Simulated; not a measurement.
Ionisation ladder of plutonium, from Pu22+ to Pu43+. Each ion is in the ground configuration listed by NIST, and IE = E(next ion) - E(this ion). All-electron calculation, non-relativistic Kohn-Sham, LDA (Slater exchange, Perdew-Wang correlation), spin-unpolarised, spherical densities, point nucleus; relativity is left out, which matters for an element this heavy. Program: a radial shooting solver on a logarithmic mesh with Libxc functionals.

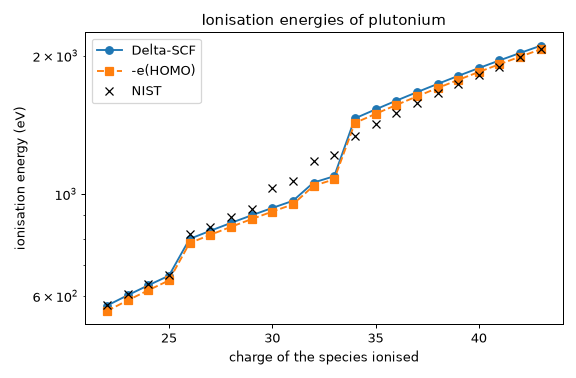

| species | configuration | E (hartree) | IE, Delta-SCF (eV) | -e(HOMO) (eV) | HOMO | <r> HOMO (bohr) | IE, NIST (eV) | kind | error (eV) |
|---|---|---|---|---|---|---|---|---|---|
| Pu22+ | [Xe] 4f14 5d4 | -26829.3098 | 572.09 | 556.97 | 5d | 0.748 | 575 | theory | -2.9 |
| Pu23+ | [Xe] 4f14 5d3 | -26808.2858 | 602.58 | 587.28 | 5d | 0.741 | 605 | theory | -2.4 |
| Pu24+ | [Xe] 4f14 5d2 | -26786.1413 | 633.44 | 617.95 | 5d | 0.735 | 637 | theory | -3.6 |
| Pu25+ | [Xe] 4f14 5d1 | -26762.8628 | 664.65 | 648.99 | 5d | 0.728 | 668 | theory | -3.3 |
| Pu26+ | [Xe] 4f14 | -26738.4373 | 799.24 | 782.72 | 5p | 0.690 | 820 | theory | -20.8 |
| Pu27+ | [Kr] 4d10 4f14 5s2 5p5 | -26709.0659 | 832.43 | 815.79 | 5p | 0.686 | 850 | theory | -17.6 |
| Pu28+ | [Kr] 4d10 4f14 5s2 5p4 | -26678.4745 | 865.87 | 849.12 | 5p | 0.681 | 890 | theory | -24.1 |
| Pu29+ | [Kr] 4d10 4f14 5s2 5p3 | -26646.6542 | 899.53 | 882.67 | 5p | 0.676 | 930 | theory | -30.5 |
| Pu30+ | [Kr] 4d10 4f14 5s2 5p2 | -26613.5970 | 933.37 | 916.43 | 5p | 0.672 | 1030 | theory | -96.6 |
| Pu31+ | [Kr] 4d10 4f14 5s2 5p1 | -26579.2962 | 967.32 | 950.33 | 5p | 0.667 | 1070 | theory | -102.7 |
| Pu32+ | [Kr] 4d10 4f14 5s2 | -26543.7479 | 1060.1 | 1042.9 | 5s | 0.652 | 1180 | theory | -119.9 |
| Pu33+ | [Kr] 4d10 4f14 5s1 | -26504.7887 | 1094.4 | 1077.4 | 5s | 0.647 | 1220 | theory | -125.6 |
| Pu34+ | [Kr] 4d10 4f14 | -26464.5709 | 1462.3 | 1429.0 | 4f | 0.322 | 1340 | theory | +122.3 |
| Pu35+ | [Kr] 4d10 4f13 | -26410.8328 | 1529.6 | 1495.7 | 4f | 0.318 | 1420 | theory | +109.6 |
| Pu36+ | [Kr] 4d10 4f12 | -26354.6223 | 1597.9 | 1563.6 | 4f | 0.315 | 1500 | theory | +97.9 |
| Pu37+ | [Kr] 4d10 4f11 | -26295.8999 | 1667.3 | 1632.4 | 4f | 0.312 | 1580 | theory | +87.3 |
| Pu38+ | [Kr] 4d10 4f10 | -26234.6268 | 1737.8 | 1702.4 | 4f | 0.309 | 1660 | theory | +77.8 |
| Pu39+ | [Kr] 4d10 4f9 | -26170.7645 | 1809.3 | 1773.4 | 4f | 0.306 | 1740 | theory | +69.3 |
| Pu40+ | [Kr] 4d10 4f8 | -26104.2747 | 1881.8 | 1845.4 | 4f | 0.304 | 1820 | theory | +61.8 |
| Pu41+ | [Kr] 4d10 4f7 | -26035.1195 | 1955.4 | 1918.4 | 4f | 0.301 | 1890 | theory | +65.4 |
| Pu42+ | [Kr] 4d10 4f6 | -25963.2615 | 2029.9 | 1992.5 | 4f | 0.298 | 1990 | theory | +39.9 |
| Pu43+ | [Kr] 4d10 4f5 | -25888.6635 | 2105.5 | 2067.5 | 4f | 0.295 | 2070 | theory | +35.5 |

Reference values: NIST Atomic Spectra Database (exp. = measured, semi-emp. = semi-empirical, theory = theoretical value adopted there). The ionisation energy per charge of the ion left behind rises most, in proportion, at Pu34+ ([Kr] 4d10 4f14), from 32.188 to 41.780 eV. Relativity is left out here, which matters for elements this heavy. Spin polarisation and multiplet splitting are left out, so open shells lie too high by an amount that depends on their filling.

Beside tabulated values, note that spin-unpolarised runs miss the spin-polarisation part of the exchange energy of open shells.

Run times: 23 timed runs behind this took 0.09 to 0.12 s of wall time each (median 0.1 s), on one thread (processor not recorded).
